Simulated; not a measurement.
A periodic structure is given below.

```cif
data_structure
_symmetry_space_group_name_H-M 'C m'
_symmetry_Int_Tables_number 8
_cell_length_a 9.9858
_cell_length_b 3.5751
_cell_length_c 8.2051
_cell_angle_alpha 90.000
_cell_angle_beta 119.807
_cell_angle_gamma 90.000
_cell_volume 254.17
loop_
_atom_site_label
_atom_site_type_symbol
_atom_site_symmetry_multiplicity
_atom_site_Wyckoff_symbol
_atom_site_fract_x
_atom_site_fract_y
_atom_site_fract_z
_atom_site_occupancy
Nb1 Nb 2 a 0.34654 0.50000 0.80744 1
Nb2 Nb 2 a 0.65346 0.50000 0.19256 1
Sb1 Sb 2 a 0.09551 0.50000 0.89126 1
Sb2 Sb 2 a 0.90449 0.50000 0.10874 1
P1 P 2 a 0.14519 0.00000 0.53327 1
Sb3 Sb 2 a 0.85481 0.00000 0.46673 1
```

What would you see if this were drawn?

The stoichiometry is Nb2Sb3P. The structure has Cm (No. 8) symmetry and a base-centred monoclinic lattice. It has 12 atoms to the cell (4 Nb, 6 Sb, 2 P). With all contacts inside bonding distance counted, the coordination numbers are Nb 8, Sb 4 to 8 (mean 6.7) and P 4. Not all metal-metal contacts are counted.

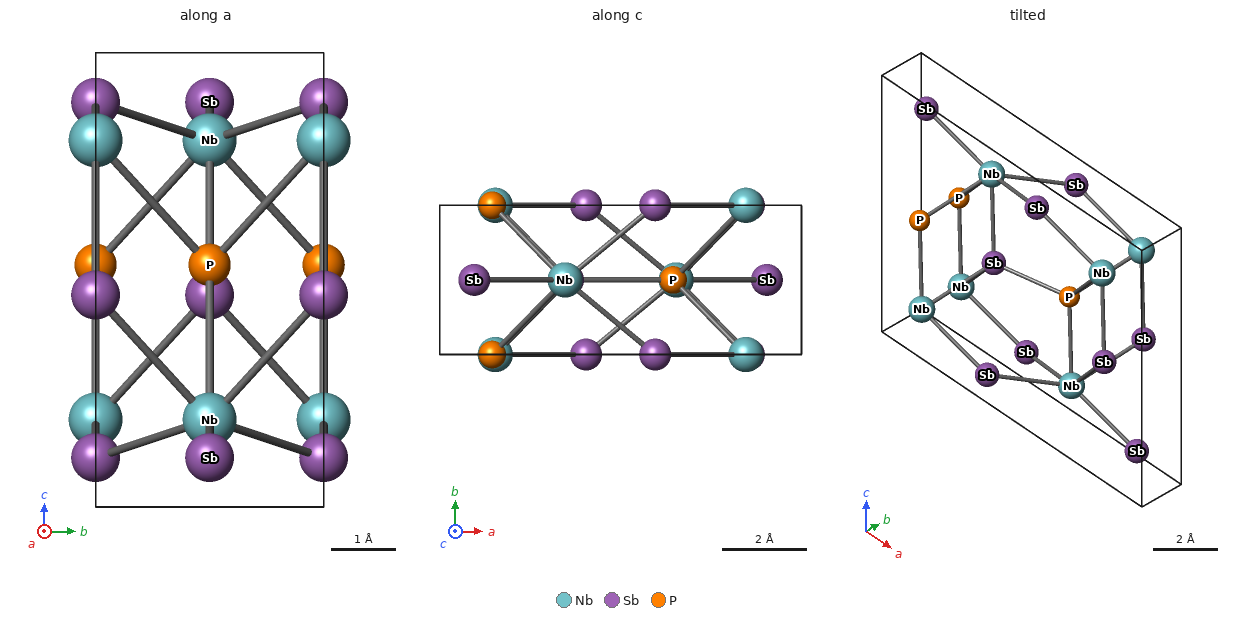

A ball-and-stick rendering, viewed along the a axis, along the c axis and slightly off an axis. The conventional unit cell is outlined; an atom on or near a face, edge or corner is repeated at each equivalent position. Colours: niobium teal, antimony purple, phosphorus orange.

The cell started as a structure listed in the Materials Project, with elements exchanged, so it need not be a known form of the compound. Earlier steps of the study may have refined or changed the cell and positions. It was set up as input for a calculation with the program.

The PBE cell relaxation behind this (12 atoms in its input) was stopped at its time limit after 17 min of wall time on 2 threads of Intel Xeon at 2.5 GHz (Skylake/Cascade Lake), with a peak memory of 2.3 GiB. Command: `dft run input.yaml --threads 2 --pin off --max-ram 5120MiB --backend cpu --events-out ev --progress --plain --runs-dir out`. The host was shared with other jobs. The program was a development build.
